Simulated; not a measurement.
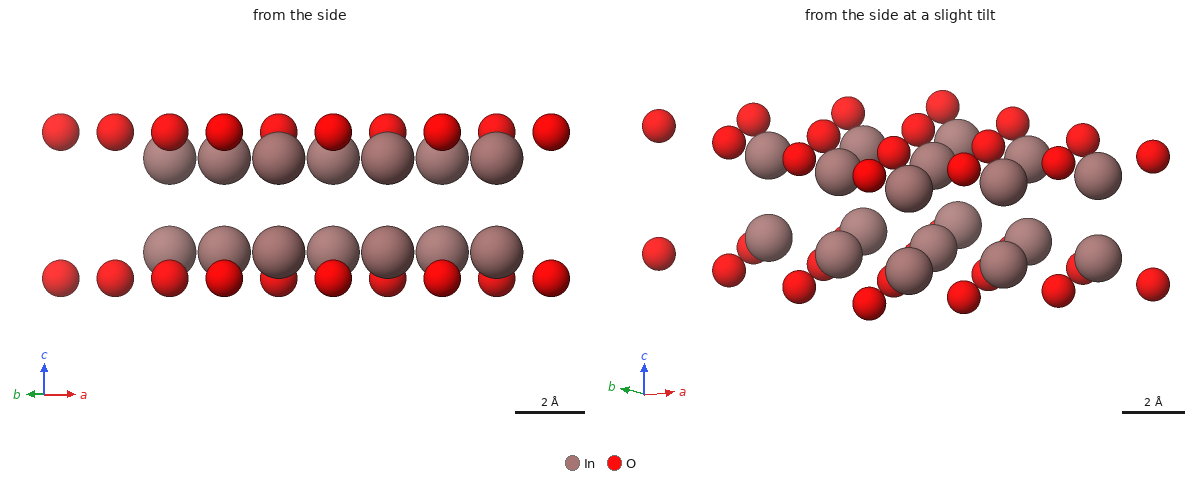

A spheres-only picture of a periodic slab, seen from the side and from the side at a slight tilt. The surface normal points up in side views; the vacuum is left out. 3×3 cells are drawn in the plane, with atoms at the edges repeated.

The cell holds 2 In, 2 O.

With which atoms do the two faces end?

The top face ends in O, the bottom face in O. The two faces are alike.

Read the thickness off the scale bar.

About 4.3 Å from the lowest to the highest atom.

What is the order of the atomic planes, starting from the top?

Four planes: O / In / In / O.

It goes back to a structure listed in the Materials Project. The cell was then strained or its atoms displaced on purpose. It was run through an electronic-structure code as a DFT input.

At this level of theory the run's own cell isn't at rest (compressed, at 12 GPa and forces up to 2.2 eV/Å), so its distances can differ from those at equilibrium, the more so the softer the solid.

The PBEsol single point behind this (4 atoms in its input) took 15 s (wall time) on one thread of Intel Xeon Platinum 8259CL (Skylake/Cascade Lake), with a peak memory of 0.45 GiB. The host was shared, so the time is rough. The program was a development build.
